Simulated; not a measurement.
**Run report: Zr2CuSb3, single-point calculation**

Zr2CuSb3 (P-4m2, 6 atoms in the cell), computed with DFT PBEsol, scalar-relativistic, plane waves, PAW, no spin polarisation.

The structure derives from an entry of the Crystallography Open Database. Figures and captions count atoms from 1; the log counts them from 0 in places.

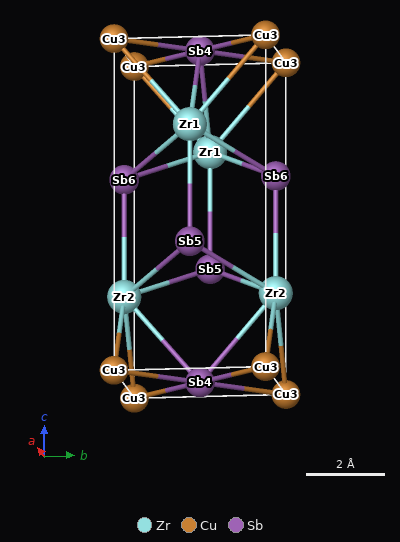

Fig. 1: The input geometry (ball-and-stick view of the cell of the calculation, seen at an oblique angle; atoms are numbered from 1 in the order of the input).

**Input file**
```yaml
crystal:
  lattice:
    - [3.9403998423, 0.0, 0.0]
    - [0.0, 3.9403998423, 0.0]
    - [0.0, 0.0, 8.6970996519]
  atoms:
    - { symbol: Zr, position: [0.0, 0.5, 0.7365] }
    - { symbol: Zr, position: [0.5, 0.0, 0.2635] }
    - { symbol: Cu, position: [0.0, 0.0, 0.0] }
    - { symbol: Sb, position: [0.5, 0.5, 0.0] }
    - { symbol: Sb, position: [0.0, 0.5, 0.3835] }
    - { symbol: Sb, position: [0.5, 0.0, 0.6165] }
basis:
  ecutwfc: 420
  ecutrho_ratio: 4
kpoints:
  mp_grid: { grid: [8, 8, 4] }
hamiltonian:
  xc: pbesol
scf:
  occupations: { method: gaussian, width: 0.05 }
output:
  forces: true
  stress: true
  eigenvalues: true
```

Run as:
```bash
dft run input.yaml --threads 8 --pin off --max-ram 15360MiB --backend cpu --events-out ev --progress --plain --runs-dir out
```

**Log**
```
Engine: dft, x86_64-unknown-linux-gnu
Pseudopotentials: kind: paw
Pseudopotential: Zr, paw, valence charge 12, recommended cutoff 420 eV (normal), Zr.paw
Pseudopotential: Cu, paw, valence charge 19, recommended cutoff 420 eV (normal), Cu.paw
Pseudopotential: Sb, paw, valence charge 15, recommended cutoff 420 eV (normal), Sb.paw
Functional definition: PBEsol
  exchange = pbesol_x
  correlation = pbesol_c
Crystal: 6 atoms, lattice volume = 135.038 Å³
Basis set: ecut = 420 eV, 2669 PW (Γ), exchange–correlation on 54×54×120 points (8 copies of the dense FFT grid, shifted against one another)
Bands: 53, of which v1, the nominal top of the filled ones, is band 44 counted from 1 (43 counted from 0)
Symmetry: 8 space group operations
Space group: P-4m2 (ITA 115), of the structure as read, at distance tolerance 5.1e-5 Å
k-points: 45 of 256 (time reversal used)
Non-local potential: Zr, projectors of the file, l = 0: 3, l = 1: 2, l = 2: 2, l = 3: 2
Non-local potential: Cu, projectors of the file, l = 0: 3, l = 1: 2, l = 2: 3, l = 3: 1
Non-local potential: Sb, projectors of the file, l = 0: 2, l = 1: 2, l = 2: 2, l = 3: 2
PAW form: soft (Blöchl's): semilocal exchange-correlation on the pseudo side does not see the compensation charge
PAW frozen core: Zr, regenerated for the run's functional, and the local potential with it (the file was generated under x = pbe(κ = 0.804, μ = 0.2195149727645171), c = pbe(β = 0.06672455060314922))
PAW frozen core: Cu, regenerated for the run's functional, and the local potential with it (the file was generated under x = pbe(κ = 0.804, μ = 0.2195149727645171), c = pbe(β = 0.06672455060314922))
PAW frozen core: Sb, regenerated for the run's functional, and the local potential with it (the file was generated under x = pbe(κ = 0.804, μ = 0.2195149727645171), c = pbe(β = 0.06672455060314922))
PAW one-centre angular grid: Zr, 590 points (default); XC on 64 Gauss nodes
PAW one-centre angular grid: Cu, 590 points (default); XC on 64 Gauss nodes
PAW one-centre angular grid: Sb, 590 points (default); XC on 64 Gauss nodes
Initial density: superposition of atomic densities (neutral atoms: chi_scale 0, normalization atom), corrected by the library's trained network
Initial wavefunctions: pseudopotential atomic-orbital guess
Functional: x = pbesol(κ = 0.804, μ = 0.12345679012345678), c = pbesol(β = 0.046)
SCF iter   1: F=—  HF=-34073.315028 eV  |F-HF|=—  |Δ(HF+E_count)|=         —  Δρ=8.50e-3  dr2=7.12e-2  ethr=1.77e-3  ⟨swp⟩=6.4  Hψ=8769  notcnv=0  defer=14
preconditioner: auto → Kerker (q_TF=auto, 2.540 Å⁻¹)  [metal: Δε(μ)=0.006 eV  Ē_g=6.068 eV  σ=0.050 eV  W_gap=0.06  n_scr=38 (ndim 8)  ℏωp=18.6 eV  f_vac=0.000  D(μ)=3.32/eV (n_scr^D=16)]
SCF iter   2: F=—  HF=-34073.304339 eV  |F-HF|=—  |Δ(HF+E_count)|=   1.07e-2  Δρ=2.72e-3  dr2=1.17e-2  ethr=8.09e-5  ⟨swp⟩=2.0  Hψ=3594  notcnv=0  defer=87
SCF iter   3: F=—  HF=-34073.302392 eV  |F-HF|=—  |Δ(HF+E_count)|=   1.95e-3  Δρ=1.66e-3  dr2=4.36e-3  ethr=1.32e-5  ⟨swp⟩=2.2  Hψ=3021  notcnv=0  defer=87
SCF iter   4: F=—  HF=-34073.301590 eV  |F-HF|=—  |Δ(HF+E_count)|=   8.02e-4  Δρ=3.04e-4  dr2=1.73e-4  ethr=4.95e-6  ⟨swp⟩=2.0  Hψ=2922  notcnv=0  defer=87
SCF iter   5: F=—  HF=-34073.301571 eV  |F-HF|=—  |Δ(HF+E_count)|=   1.85e-5  Δρ=1.08e-4  dr2=1.93e-5  ethr=1.96e-7  ⟨swp⟩=2.0  Hψ=3813  notcnv=0  defer=87
SCF iter   6: F=—  HF=-34073.301557 eV  |F-HF|=—  |Δ(HF+E_count)|=   1.43e-5  Δρ=2.27e-5  dr2=1.06e-6  ethr=2.20e-8  ⟨swp⟩=2.0  Hψ=3215  notcnv=0  defer=87
SCF iter   7: F=—  HF=-34073.301557 eV  |F-HF|=—  |Δ(HF+E_count)|=   3.74e-8  Δρ=1.87e-5  dr2=7.09e-7  ethr=1.20e-9  ⟨swp⟩=2.0  Hψ=4267  notcnv=0  defer=87
SCF iter   8: F=-34073.301557 eV  HF=-34073.301557 eV  |F-HF|=1.09e-7  |Δ(HF+E_count)|=   5.80e-8  Δρ=5.51e-6  dr2=6.73e-8  ethr=1.14e-10  ⟨swp⟩=8.5  Hψ=9935  notcnv=0
SCF 1 converged in 8 iterations: F = -34073.301557 eV  dr2 = 6.73e-8
  greatest PAW one-centre occupation: 1.000 electrons in one spin orbital (limit 2), on the Cu atom at site 2 (counted from 0), in its partial waves of l = 0
SCF converged after 8 iterations
Free energy (F): -34073.301557 eV
Harris-Foulkes:  -34073.301557 eV  (|F-HF|=1.09e-7)
Internal energy: -34073.297388 eV  (E = F + TS)
E sigma→0 (E₀):  -34073.299473 eV
Entropy (-TS):   -0.004169 eV (-0.695 meV/atom)
Fermi energy:    12.817455 eV
--- Per-component energies (eV) ---
  E_band       = -1007.194132
  E_kinetic    = 1589.735689
  E_local      = -11024.318479  (includes V_loc(G=0)·N_el)
  E_nonlocal   = 1653.323309
  E_hartree    = 4834.736396
  E_xc         = -822.911563
  E_vxc        = -786.900869  (∫ρ·V_xc dr)
  E_paw        = -20933.056900  (= ΣΔE_a)
  E_vpaw       = -2108.524921  (= ΣTr[D̂ρ^β])
  E_aug_tail   = 0.000304  (compensation charges beyond the density's cutoff)
  E_ewald      = -9372.339358
  E_core_change = 1.533214  (= ΣΔE_core)
  E_smearing   = -0.004169  (= −TS)
  E_closure    = 0.000000  (closes the sum)
  Σ components = -34073.301557   (vs F -34073.301557, Δ=0.00e0)
--- Forces (eV/Å), atoms counted from 1 ---
  atom   1  Zr    -0.00000000     0.00000000     0.10782261
  atom   2  Zr    -0.00000000     0.00000000    -0.10782261
  atom   3  Cu    -0.00000000     0.00000000     0.00000000
  atom   4  Sb     0.00000000     0.00000000     0.00000000
  atom   5  Sb     0.00000000     0.00000000    -0.29575746
  atom   6  Sb     0.00000000     0.00000000     0.29575746
  max |Σ_I F_I| component: 0.00e0 eV/Å
--- Stress (GPa, compression-positive) ---
       -5.064386       0.000000      -0.000000
        0.000000      -5.064386       0.000000
        0.000000       0.000000      -4.158007
  P = ⅓ Tr σ = -4.7623 GPa (-47.623 kbar)
--- Band table (eV; the first three rows and the last of 45) ---
  k-point 0: bands = ["-99.4086", "-56.9384", "-56.9373", "-56.9373", "-36.1001", "-36.0997", "-15.6155", "-15.6020", "-15.5672", "-15.5672", "-15.5426", "-15.4633", "-15.4366", "-15.4342", "-15.4342", "-15.4185", "-15.4053", "-15.4048", "-15.4047", "-15.4047", "-15.3895", "-14.2324", "-14.1752", "-14.1364", "-14.1364", "-14.0629", "-14.0629", "1.6124", "2.9024", "4.0963", "9.0961", "9.5900", "9.8836", "10.0236", "10.0236", "10.0403", "10.3500", "11.1260", "11.1260", "11.5602", "11.9273", "11.9291", "11.9291", "13.6167", "13.6167", "13.9132", "14.4410", "14.4757", "14.5086", "14.9262", "15.4947", "15.4947", "17.3489"]
  k-point 1: bands = ["-99.4086", "-56.9384", "-56.9373", "-56.9373", "-36.1001", "-36.0998", "-15.6152", "-15.6020", "-15.5672", "-15.5672", "-15.5430", "-15.4633", "-15.4366", "-15.4337", "-15.4337", "-15.4186", "-15.4053", "-15.4052", "-15.4052", "-15.4048", "-15.3894", "-14.2268", "-14.1806", "-14.1361", "-14.1361", "-14.0632", "-14.0632", "1.7207", "2.6117", "4.3469", "8.6569", "9.6994", "9.9252", "10.0241", "10.0241", "10.0404", "10.7950", "11.1830", "11.1830", "11.6016", "11.7924", "11.7924", "11.9235", "13.5691", "13.7816", "13.7816", "14.2063", "14.4641", "14.5203", "15.2079", "15.4818", "15.4818", "17.1855"]
  k-point 2: bands = ["-99.4086", "-56.9384", "-56.9373", "-56.9373", "-36.1000", "-36.0999", "-15.6149", "-15.6020", "-15.5671", "-15.5671", "-15.5434", "-15.4633", "-15.4366", "-15.4333", "-15.4333", "-15.4187", "-15.4058", "-15.4058", "-15.4053", "-15.4048", "-15.3894", "-14.2194", "-14.1879", "-14.1357", "-14.1357", "-14.0635", "-14.0635", "1.9178", "2.2810", "4.5548", "8.3675", "9.7386", "9.9439", "10.0246", "10.0246", "10.0404", "11.1508", "11.2693", "11.2693", "11.6372", "11.6372", "11.6736", "12.2015", "12.7841", "13.9476", "13.9476", "14.2446", "14.4561", "14.5284", "15.4598", "15.4598", "15.5160", "17.0281"]
  k-point 44: bands = ["-99.4086", "-56.9384", "-56.9374", "-56.9374", "-36.0933", "-36.0933", "-15.6114", "-15.5882", "-15.5753", "-15.5753", "-15.5430", "-15.4527", "-15.4527", "-15.4525", "-15.4423", "-15.4189", "-15.4130", "-15.4130", "-15.4057", "-15.3776", "-15.3776", "-14.1990", "-14.1853", "-14.1627", "-14.1627", "-14.1370", "-14.1197", "4.1235", "4.2726", "4.2726", "8.5425", "8.5769", "8.7140", "8.7140", "9.9356", "9.9356", "9.9543", "10.2609", "10.6104", "10.6131", "10.6511", "11.4335", "11.4340", "11.5726", "11.5726", "13.0172", "15.2875", "15.2875", "15.6728", "15.6728", "15.9086", "16.3590", "16.3590"]
```

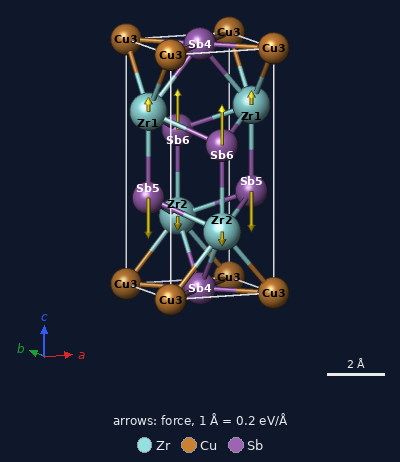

Fig. 2: Forces on the atoms as yellow arrows (ball-and-stick view of the cell of the calculation, seen slightly off an axis; atoms are numbered from 1 in the order of the input). The largest act on Sb5, Sb6 (0.30 eV/Å); Zr1, Zr2 (0.11 eV/Å). The geometry is not a stationary point of this energy.

**Key numbers**

- outcome: converged
- space group (tolerance 0.01 Å): P-4m2 (115)
- electrons treated: 88
- free energy: −34073.3016 eV
- Fermi energy: 12.817 eV
- gap on the k-point mesh: none (metallic)
- pressure: −4.76 GPa
- largest force (length of the vector): 0.296 eV/Å
- hardware: 8 threads of Intel Xeon @ 2.50GHz (Skylake/Cascade Lake), 64 GiB of memory available, shared host
- wall time: 3.9 s (CPU time 28 s)
- peak memory: 0.79 GiB
